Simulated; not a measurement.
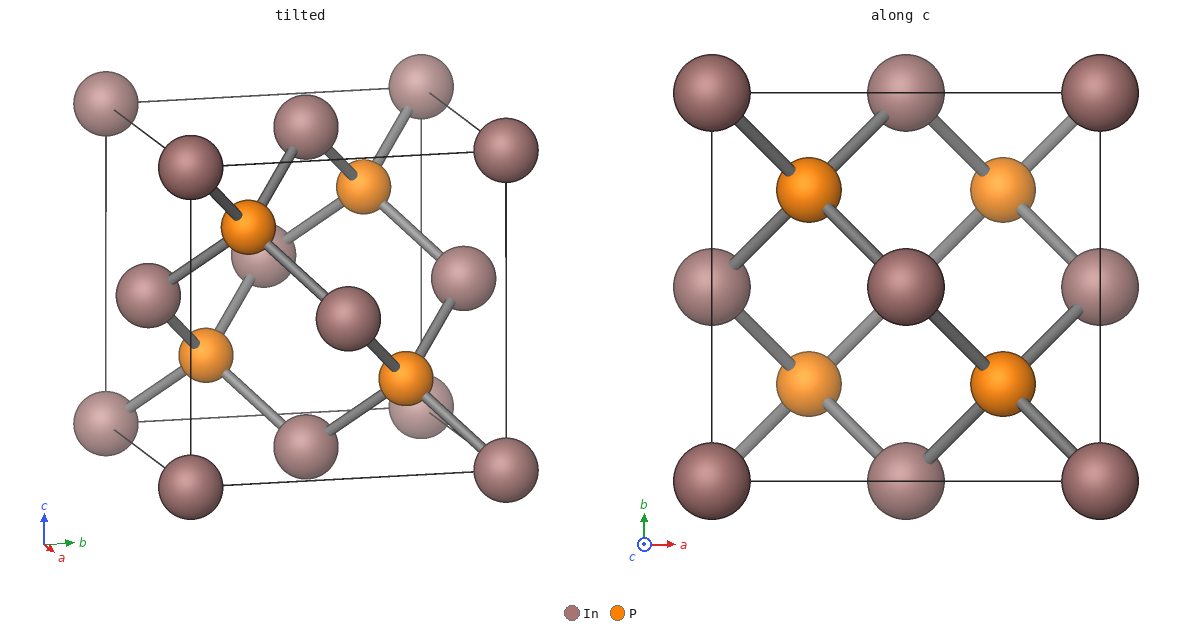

Drawn in the ball-and-stick manner and seen slightly off an axis and along the c axis. The wireframe shows the conventional unit cell.

InP, space group F-43m (No. 216), a = 5.88 Å, b = 5.88 Å, c = 5.88 Å, α = 90.00°, β = 90.00°, γ = 90.00°.

All computed values are from DFT PBEsol, scalar-relativistic, plane waves, PAW. Settings: an energy cutoff of 420 eV, k-points about 0.29 Å⁻¹ apart, Gaussian smearing of 0.05 eV, no spin polarisation.

### What is the band gap, if any?

A semiconductor at this level, with a gap of 0.57 eV on the k-mesh (the true edges may lie between mesh points, so the gap can be somewhat smaller).

### What is the computed pressure?

The computed pressure is 0.0 GPa, close to zero.

The cell started as a structure as deposited in the Crystallography Open Database. Earlier steps of the study may have refined or changed the cell and positions. The program was used for an electronic-structure calculation on it.

The PBEsol single point behind this (6 atoms in its input) took 8.5 s of wall time on 2 threads of Intel Xeon at 2.7 GHz, with a peak memory of 0.44 GiB. The host was shared, and the program was a development build.
